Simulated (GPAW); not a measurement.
# Bands by layer and vacuum level of the (100) face of fcc Al (7-atom slab)

Wanted: the bands by layer, the work function or ionisation potential, and valence spectra of the (100) face of fcc Al (7-atom slab).

What experiments report for this system:
- Work function, clean Al(100): 4.41 eV (quoted literature experimental value). Quoted in “Microstructure, Corrosion and Mechanical Properties of TiC Particles/Al-5Mg Composite Fillers for Tungsten Arc Welding of 5083 Aluminum Alloy”, 2019, pmc:6766326.
- Band energy, surface-state band bottom at Gamma-bar, energy below Fermi level: 2.76 eV (angle-resolved UPS (He I); sputtered and annealed clean single-crystal surface; Band bottom from a parabolic fit to the photoemission dispersion; Table II credits the experimental values to ref. 10). Quoted in “Theoretical analysis of the electronic structure of the stable and metastable c(2x2) phases of Na on Al(001): Comparison with angle-resolved ultra-violet photoemission spectra”, 1998, arxiv:cond-mat/9808012.

Program: GPAW 26.7.0. Level of theory: DFT, PBEsol, PAW datasets of GPAW, plane waves, scalar-relativistic. Results are calculated unless marked as measured.

## Step 1: Starting point

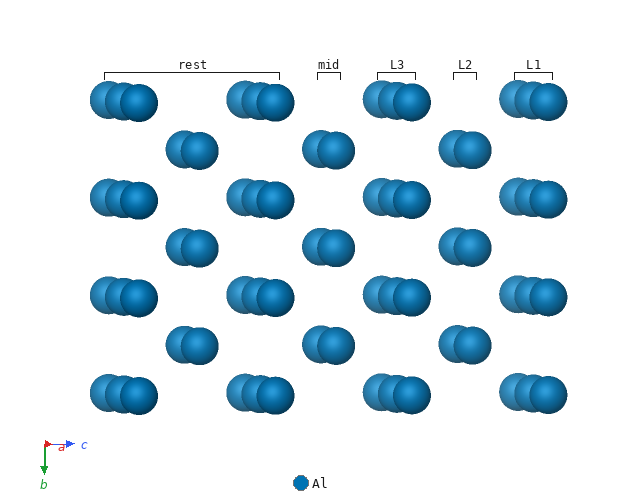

Start, viewed from the side, with the c axis across the page; aluminium blue. 2×3×1 cells are drawn. Some periodic images of atoms are drawn too.

The cell holds 7 atoms: 7 Al. Its edges and angles: a = 2.864 Å, b = 2.864 Å, c = 26.150 Å, α = 90.0°, β = 90.0°, γ = 90.0°. It derives from Al. How the cell was made: stoichiometric; both faces alike; layers: 7. Regions: L1, 1 atom (1 Al); L2, 1 atom (1 Al); L3, 1 atom (1 Al); mid, 1 atom (1 Al); rest, 3 atoms (3 Al). Vacuum lies along c.

Coordinates:

```xyz
7
Lattice="2.8638 0.0000 0.0000 0.0000 2.8638 0.0000 0.0000 0.0000 26.1500" Properties=species:S:1:pos:R:3
Al    0.0000    0.0000   19.1500
Al    1.4319    1.4319   17.1250
Al    0.0000    0.0000   15.1000
Al    1.4319    1.4319   13.0750
Al    0.0000    0.0000   11.0500
Al    1.4319    1.4319    9.0250
Al    0.0000    0.0000    7.0000
```

## Step 2: Relaxation

Levels and vacuum steps follow bond lengths, so the atoms are relaxed first. 3 atoms are held to stand for the bulk.

run.py

```python
import json
import numpy as np
from ase import Atoms
from ase.parallel import paropen
from gpaw import GPAW, PW, FermiDirac, Mixer, MixerDif, setup_paths
from ase.constraints import FixAtoms
from ase.optimize import BFGS

setup_paths.insert(0, '.')
atoms = Atoms(['Al', 'Al', 'Al', 'Al', 'Al', 'Al', 'Al'],
              cell=[[2.863782, 0.0, 0.0], [0.0, 2.863782, 0.0], [0.0, 0.0, 26.15]],
              scaled_positions=[[0.0, 0.0, 0.732314], [0.5, 0.5, 0.654876], [0.0, 0.0, 0.577438], [0.5, 0.5, 0.5], [0.0, 0.0, 0.422562], [0.5, 0.5, 0.345124], [0.0, 0.0, 0.267686]],
              pbc=(True, True, True))
params = dict(mode=PW(420),
              xc='PBEsol',
              kpts={'size': (10, 10, 1), 'gamma': True},
              occupations=FermiDirac(0.05),
              nbands=-8,
              maxiter=200,
              txt='gs.txt',
              mixer=Mixer(0.05, 8, 80))
atoms.set_constraint(FixAtoms([2, 3, 4]))
atoms.calc = calc = GPAW(**params)
opt = BFGS(atoms, trajectory='relax.traj', logfile='relax.log')
done = opt.run(fmax=0.03, steps=45)
atoms.get_potential_energy()
ef = calc.get_fermi_level()
nk, ns = len(calc.get_ibz_k_points()), calc.get_number_of_spins()
out = dict(free=atoms.get_potential_energy(force_consistent=True), ef=ef, nel=calc.get_number_of_electrons(), cell=atoms.cell[:], frac=atoms.get_scaled_positions(wrap=False),
           eig=[[calc.get_eigenvalues(k, s) for k in range(nk)] for s in range(ns)], forces=atoms.get_forces(apply_constraint=False), done=bool(done))
out['v'] = calc.get_electrostatic_potential().mean(axis=(0, 1))
with paropen('out.json', 'w') as f:
    json.dump(out, f, default=lambda a: a.tolist())
```

Command:

```bash
$ gpaw-setup -f PBEsol Al > setup.log
$ OMP_NUM_THREADS=1 mpirun -n 2 gpaw python run.py > run.log
```

Log:

```text
__  _  _
 | _ |_)|_||  |
 |__||  | ||/\| - 26.7.0

units:  Angstrom and eV
cores:  2
OpenMP: True

Versions:

Paths:
        _gpaw.cpython-312-x86_64-linux-gnu.so

Git-hashes:

OMP_NUM_THREADS: 1

Environment variables:
  GPAW_CPUPY:          False
  GPAW_DEBUG:          False
  GPAW_MPI_BACKEND:    cgpaw
  GPAW_MPI_OPTIONS:    None
  GPAW_NO_C_EXTENSION: False
  GPAW_NO_GPU_MPI:     False
  GPAW_TRACE:          False
  GPAW_USE_GPUS:       False

Input parameters:
  mode=PW(ecut=420.0),
  kpts=MonkhorstPack(size=(10, 10, 1), gamma=True),
  maxiter=200,
  mixer=Pulay(name='pulay', nmaxold=8, beta=0.05, weight=80, sigma=0.015, g_ss=None),
  nbands=-8,
  occupations=Occupations(name='fermi-dirac', width=0.05, fixmagmom=False),
  xc=XC(name='PBEsol')

Diagonalizing LCAO Hamiltonian
Converting LCAO to pw mode
   .------.
  /|      |
 * |      |
 | |      |
 | |      |
 | |      |
 | |      |
 | |      |
 | |      |
 | |      |
 | |      |
 Al|      |
 | | Al   |
 | |      |
 | |      |
 | |      |
 Al|      |
 | | Al   |
 | |      |
 | |      |
 Al|      |
 | |      |
 | | Al   |
 | |      |
 | |      |
 Al|      |
[...]
| .------.
 |/      /
 *------*

Atoms  # Å, Bohr magnetons
|   | symbol |        x |        y |         z |    initial magnetic moments |
|---|--------|----------|----------|-----------|-----------------------------|
| 0 |     Al | 0.000000 | 0.000000 | 19.150011 | ( 0.0000,  0.0000,  0.0000) |
| 1 |     Al | 1.431891 | 1.431891 | 17.125007 | ( 0.0000,  0.0000,  0.0000) |
| 2 |     Al | 0.000000 | 0.000000 | 15.100004 | ( 0.0000,  0.0000,  0.0000) |
| 3 |     Al | 1.431891 | 1.431891 | 13.075000 | ( 0.0000,  0.0000,  0.0000) |
| 4 |     Al | 0.000000 | 0.000000 | 11.049996 | ( 0.0000,  0.0000,  0.0000) |
| 5 |     Al | 1.431891 | 1.431891 |  9.024993 | ( 0.0000,  0.0000,  0.0000) |
| 6 |     Al | 0.000000 | 0.000000 |  6.999989 | ( 0.0000,  0.0000,  0.0000) |

Unit cell  # Å
| periodic |        x |        y |         z |   lengths |    angles |
|----------|----------|----------|-----------|-----------|-----------|
|      yes | 2.863782 | 0.000000 |  0.000000 |  2.863782 | 90.000000 |
|      yes | 0.000000 | 2.863782 |  0.000000 |  2.863782 | 90.000000 |
|      yes | 0.000000 | 0.000000 | 26.150000 | 26.150000 | 90.000000 |

Number of symmetries: 16
Symmetry operations  # r_c * U_cc + t_c -> r_c
|    | kind |            matrix            |
|----|------|------------------------------|
|  0 |  E   |  1, 0, 0,  0, 1, 0,  0, 0, 1 |
|  1 |  σ   |  1, 0, 0,  0, 1, 0,  0, 0,-1 |
|  2 |  σ   |  1, 0, 0,  0,-1, 0,  0, 0, 1 |
|  3 |  C2  |  1, 0, 0,  0,-1, 0,  0, 0,-1 |
|  4 |  σ   |  0, 1, 0,  1, 0, 0,  0, 0, 1 |
|  5 |  C2  |  0, 1, 0,  1, 0, 0,  0, 0,-1 |
|  6 |  C4  |  0, 1, 0, -1, 0, 0,  0, 0, 1 |
|  7 |  S4  |  0, 1, 0, -1, 0, 0,  0, 0,-1 |
|  8 |  C4  |  0,-1, 0,  1, 0, 0,  0, 0, 1 |
|  9 |  S4  |  0,-1, 0,  1, 0, 0,  0, 0,-1 |
| 10 |  σ   |  0,-1, 0, -1, 0, 0,  0, 0, 1 |
| 11 |  C2  |  0,-1, 0, -1, 0, 0,  0, 0,-1 |
| 12 |  σ   | -1, 0, 0,  0, 1, 0,  0, 0, 1 |
| 13 |  C2  | -1, 0, 0,  0, 1, 0,  0, 0,-1 |
| 14 |  C2  | -1, 0, 0,  0,-1, 0,  0, 0, 1 |
| 15 |  i   | -1, 0, 0,  0,-1, 0,  0, 0,-1 |

BZ-sampling:
  Number of BZ points: 100
  Number of IBZ points: 21

  Monkhorst-Pack size: [10, 10, 1]
  Monkhorst-Pack shift: [0.05, 0.05, 0.0]

K-points  # in reciprocal-cell coordinates
|     |                                coordinates |     weight |
|-----|--------------------------------------------|------------|
|   0 | (  0.00000000,   0.00000000,   0.00000000) | 0.01000000 |
|   1 | (  0.10000000,   0.00000000,   0.00000000) | 0.04000000 |
|   2 | (  0.10000000,   0.10000000,   0.00000000) | 0.04000000 |
|   3 | (  0.20000000,   0.00000000,   0.00000000) | 0.04000000 |
|   4 | (  0.20000000,   0.10000000,   0.00000000) | 0.08000000 |
|   5 | (  0.20000000,   0.20000000,   0.00000000) | 0.04000000 |
|   6 | (  0.30000000,   0.00000000,   0.00000000) | 0.04000000 |
|   7 | (  0.30000000,   0.10000000,   0.00000000) | 0.08000000 |
|   8 | (  0.30000000,   0.20000000,   0.00000000) | 0.08000000 |
|   9 | (  0.30000000,   0.30000000,   0.00000000) | 0.04000000 |
| ... |                                            |            |
|  20 | (  0.50000000,   0.50000000,   0.00000000) | 0.01000000 |

Plane wave coefficients: 4228
Cutoff: 420.0 eV

Spin-components: 1 (collinear spins)
Bands:           18
Projectors:      35
Spin-degeneracy: 2
Datatype:        complex128

  Storage: CPU
  Wave functions: 25_322_976 bytes (12_661_488 per core)
  Projectors: 29_543_472 bytes (14_771_736 per core)

Parallelization:
  kpt:    2
  domain: 1
  band:   1

Density:
  Valence electrons: 21.0
  Components: 1
  Grid points: [ 14  14 125]
  Charge: 0.0  # |e|

Potential:
  Grid points: [ 14  14 125]

species:
  Al:
    name:    Aluminium
    Z:       13.0
    valence: 3
    core:    10
    charge:  0.0  # [|e|]
    compensation charges:
      type: gauss
      rc: 0.34  # [Å]
      lmax: 2
    cutoffs:
      filter: 1.91  # [Å]
      core: 2.36  # [Å]
    projectors
    | kind |    occ | energy [eV] | rcut [Å] |
    |------|--------|-------------|----------|
    |   3s |  2.000 |      -7.715 |    1.085 |
    |   3p |  1.000 |      -2.689 |    1.085 |
    |    s |        |      19.497 |    1.085 |
    |    p |        |      24.522 |    1.085 |
    |    d |        |       0.000 |    1.085 |

    Using partial waves for Al as LCAO basis

Reference energy: -46130.894088  # eV

eigensolver:
  PPCG
  Converge bands: occupied
  niter=2

density mixing:
  Pulay-Mixer
  Linear mixing parameters: 0.05
  Old densities: 8
  Fourier metric: weight=80, sigma=0.015

occupation numbers:
  Fermi-Dirac:
    width: 0.0500  # eV

poisson solver:
  ecut: 3360.0  # eV

xc functional:
  name: PBEsol with 2 nearest neighbor stencil

Initialization done in: 1.751 s

convergence criteria:
- Maximum [total energy] change in last 3 cyles: 0.0005 eV / valence electron
- Maximum integral of absolute [dens]ity change: 0.0001 electrons / valence electron
- Maximum integral of absolute [eigenst]ate change: 4e-08 eV^2 / valence electron
maximum number of iterations: 200

SCF iterations
|iter     |     time |      energy | eigst |  dens |
|---------|----------|-------------|-------|-------|
|iter:   1|          |  -27.675179 | -0.17 |       |
|iter:   2|          |  -27.575998 | -1.64 | -0.92 |
|iter:   3|          |  -27.541010 | -2.83 | -0.98 |
|iter:   4|          |  -27.477763 | -2.61 | -1.00 |
|iter:   5|          |  -27.553375 | -2.57 | -1.16 |
[...]
SCF iterations
|iter     |     time |      energy | eigst |  dens |
|---------|----------|-------------|-------|-------|
|iter:   1|          |  -27.465558 | -3.39 |       |
|iter:   2|          |  -27.461127 | -4.34 | -2.07 |
[...]
|iter:  10|          |  -27.455798c| -7.67c| -3.87 |
|iter:  11|          |  -27.455798c| -7.76c| -4.43c|

Converged in 11 steps
SCF loop duration: 12.033 s (1.094 s/step)
Energy contributions relative to reference atoms: (reference = -46130.894088)

Energy contributions:
  Kinetic:          21.909562
  Coulomb:         -11.024511
  Zero:             -0.038524
  External:          0.000000
  Xc:              -38.289230
  Entropy:          -0.026189
  Spinorbit:         0.000000
  ----------------------------
  Free energy:     -27.468892
  Extrapolated:    -27.455798

dipole moment: (-19.716997, -19.716997, 0.000270)  # |e|*Ang

Fermi level: 1.930
Eigenvalues  # (at kpt = [0.000, 0.000, 0.000])
| band index |      eig [eV] | occ [0-2] |
|------------|---------------|-----------|
[...]
|        ... |               |           |
[...]
No gap
No difference between direct/indirect transitions

Forces  # eV/Ang
|        x |        y |        z |
|----------|----------|----------|
[...]
Force computation time: 0.231  # s
   .------.
  /|      |
 * |      |
[...]
Al|      |
 | | Al   |
[...]
Al|      |
 | | Al   |
[...]
Al|      |
[...]
| | Al   |
[...]
Al|      |
[...]
| .------.
 |/      /
 *------*

Atoms  # Å, Bohr magnetons
|   | symbol |         x |        y |         z |    initial magnetic moments |
|---|--------|-----------|----------|-----------|-----------------------------|
[...]
| 6 |     Al |  0.000000 | 0.000000 |  6.975779 | ( 0.0000,  0.0000,  0.0000) |

Unit cell  # Å
| periodic |        x |        y |         z |   lengths |    angles |
|----------|----------|----------|-----------|-----------|-----------|
|      yes | 2.863782 | 0.000000 |  0.000000 |  2.863782 | 90.000000 |
|      yes | 0.000000 | 2.863782 |  0.000000 |  2.863782 | 90.000000 |
|      yes | 0.000000 | 0.000000 | 26.150000 | 26.150000 | 90.000000 |

Initialization done in: 0.437 s

convergence criteria:
- Maximum [total energy] change in last 3 cyles: 0.0005 eV / valence electron
- Maximum integral of absolute [dens]ity change: 0.0001 electrons / valence electron
- Maximum integral of absolute [eigenst]ate change: 4e-08 eV^2 / valence electron
maximum number of iterations: 200

SCF iterations
|iter     |     time |      energy | eigst |  dens |
|---------|----------|-------------|-------|-------|
|iter:   1|          |  -27.455878c| -5.61 |       |
|iter:   2|          |  -27.455906c| -6.29 | -3.05 |
|iter:   3|          |  -27.455872c| -7.31 | -3.34 |
|iter:   4|          |  -27.455849c| -6.57 | -3.42 |
|iter:   5|          |  -27.455840c| -7.09 | -3.77 |
|iter:   6|          |  -27.455834c| -7.69c| -4.27c|

Converged in 6 steps
SCF loop duration: 6.597 s (1.099 s/step)
Energy contributions relative to reference atoms: (reference = -46130.894088)

Energy contributions:
  Kinetic:          21.949819
  Coulomb:         -11.052373
  Zero:             -0.038562
  External:          0.000000
  Xc:              -38.301587
  Entropy:          -0.026265
  Spinorbit:         0.000000
  ----------------------------
  Free energy:     -27.468966
  Extrapolated:    -27.455834

dipole moment: (-19.717560, -19.717560, -0.005360)  # |e|*Ang

Fermi level: 1.930
Eigenvalues  # (at kpt = [0.000, 0.000, 0.000])
| band index |      eig [eV] | occ [0-2] |
|------------|---------------|-----------|
[...]
|        ... |               |           |
[...]
No gap
No difference between direct/indirect transitions

Forces  # eV/Ang
|        x |        y |        z |
|----------|----------|----------|
[...]
|  0.00000 |  0.00000 |  0.00520 |  # Al   6

Force computation time: 0.226  # s
   .------.
  /|      |
 * |      |
[...]
Al|      |
 | | Al   |
[...]
Al|      |
 | | Al   |
[...]
Al|      |
[...]
| | Al   |
 | |      |
 | |      |
 Al|      |
 | |      |
 | |      |
 | |      |
 | |      |
 | |      |
 | |      |
 | .------.
 |/      /
 *------*

Atoms  # Å, Bohr magnetons
|   | symbol |         x |        y |         z |    initial magnetic moments |
|---|--------|-----------|----------|-----------|-----------------------------|
| 0 |     Al | -0.000000 | 0.000000 | 19.174469 | ( 0.0000,  0.0000,  0.0000) |
| 1 |     Al |  1.431891 | 1.431891 | 17.134045 | ( 0.0000,  0.0000,  0.0000) |
| 2 |     Al |  0.000000 | 0.000000 | 15.100004 | ( 0.0000,  0.0000,  0.0000) |
| 3 |     Al |  1.431891 | 1.431891 | 13.075000 | ( 0.0000,  0.0000,  0.0000) |
| 4 |     Al |  0.000000 | 0.000000 | 11.049996 | ( 0.0000,  0.0000,  0.0000) |
| 5 |     Al |  1.431891 | 1.431891 |  9.015955 | ( 0.0000,  0.0000,  0.0000) |
| 6 |     Al |  0.000000 | 0.000000 |  6.975531 | ( 0.0000,  0.0000,  0.0000) |

Unit cell  # Å
| periodic |        x |        y |         z |   lengths |    angles |
|----------|----------|----------|-----------|-----------|-----------|
|      yes | 2.863782 | 0.000000 |  0.000000 |  2.863782 | 90.000000 |
|      yes | 0.000000 | 2.863782 |  0.000000 |  2.863782 | 90.000000 |
|      yes | 0.000000 | 0.000000 | 26.150000 | 26.150000 | 90.000000 |

Initialization done in: 0.374 s

convergence criteria:
- Maximum [total energy] change in last 3 cyles: 0.0005 eV / valence electron
- Maximum integral of absolute [dens]ity change: 0.0001 electrons / valence electron
- Maximum integral of absolute [eigenst]ate change: 4e-08 eV^2 / valence electron
maximum number of iterations: 200

SCF iterations
|iter     |     time |      energy | eigst |  dens |
|---------|----------|-------------|-------|-------|
|iter:   1|          |  -27.457596c| -4.43 |       |
|iter:   2|          |  -27.456583c| -4.60 | -2.31 |
|iter:   3|          |  -27.456250c| -5.86 | -2.81 |
|iter:   4|          |  -27.456165c| -5.79 | -3.01 |
|iter:   5|          |  -27.456167c| -6.54 | -3.43 |
|iter:   6|          |  -27.456150c| -7.54c| -3.73 |
|iter:   7|          |  -27.456147c| -7.67c| -4.08c|

Converged in 7 steps
SCF loop duration: 7.552 s (1.079 s/step)
Energy contributions relative to reference atoms: (reference = -46130.894088)

Energy contributions:
  Kinetic:          21.910379
  Coulomb:         -11.021624
  Zero:             -0.038549
  External:          0.000000
  Xc:              -38.293197
  Entropy:          -0.026312
  Spinorbit:         0.000000
  ----------------------------
  Free energy:     -27.469304
  Extrapolated:    -27.456147

dipole moment: (-19.716851, -19.716851, 0.000662)  # |e|*Ang

Fermi level: 1.929
Eigenvalues  # (at kpt = [0.000, 0.000, 0.000])
| band index |      eig [eV] | occ [0-2] |
|------------|---------------|-----------|
[...]
|          9 |         4.094 |     0.000 |
|         10 |         5.465 |     0.000 |
|         11 |         6.477 |     0.000 |
|         12 |         6.604 |     0.000 |
|         13 |         7.591 |     0.000 |
|         14 |         7.591 |     0.000 |
|         15 |         8.041 |     0.000 |
|        ... |               |           |
|         17 |         8.527 |     0.000 |

No gap
No difference between direct/indirect transitions

Forces  # eV/Ang
|        x |        y |        z |
|----------|----------|----------|
|  0.00000 |  0.00000 |  0.00465 |  # Al   0
|  0.00000 |  0.00000 |  0.01922 |  # Al   1
|  0.00000 |  0.00000 | -0.04209 |  # Al   2
| -0.00000 | -0.00000 |  0.00000 |  # Al   3
|  0.00000 |  0.00000 |  0.04209 |  # Al   4
|  0.00000 |  0.00000 | -0.01922 |  # Al   5
|  0.00000 |  0.00000 | -0.00465 |  # Al   6

Force computation time: 0.221  # s
```

Wall time 68 s (2 MPI ranks of Intel Xeon at 2.80GHz (Skylake/Cascade Lake), shared host).

The steps of the relaxation:

```tsv
step	energy less that of the first step (eV)	largest force (eV/Å)
1	0.0000	0.0587
2	-0.0001	0.0529
3	-0.0011	0.0331
4	-0.0020	0.0525
5	-0.0021	0.0464
6	-0.0024	0.0192
```

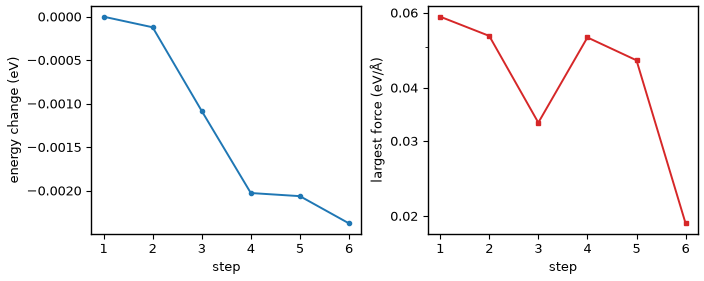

Energy and largest force along the relaxation.

The atoms that moved most (Å):

```tsv
atom	dx	dy	dz	length
Al1	0.000	0.000	0.024	0.024
Al7	0.000	0.000	-0.024	0.024
Al6	0.000	0.000	-0.009	0.009
Al2	0.000	0.000	0.009	0.009
```

Final coordinates:

```xyz
7
Lattice="2.8638 0.0000 0.0000 0.0000 2.8638 0.0000 0.0000 0.0000 26.1500" Properties=species:S:1:pos:R:3
Al    0.0000    0.0000   19.1745
Al    1.4319    1.4319   17.1340
Al    0.0000    0.0000   15.1000
Al    1.4319    1.4319   13.0750
Al    0.0000    0.0000   11.0500
Al    1.4319    1.4319    9.0160
Al    0.0000    0.0000    6.9755
```

This step gave:

```
free energy               : -27.47 eV
Fermi energy              : 1.929 eV
work function, upper face : 4.291 eV
work function, lower face : 4.291 eV
```

The relaxation ends 0.3 meV an atom lower, with a reported largest force of 0.019 eV/Å.

(Part 1 of 2 ends here.)

[Logs are printed without paths, hosts, clocks, repeated set-up lines and the standing remarks that a program may print on its own settings, such as how far it seeks lower states.]

[Hosts, paths, dates, database ids (printed as entryN), source tags and the programs' standing remarks are cut or masked in the printed files.]

[Maps of the electrostatic potential energy from the unnamed code leave out the sawtooth potential of an applied field or a dipole correction, so their vacuum need not be flat; work functions include it.]
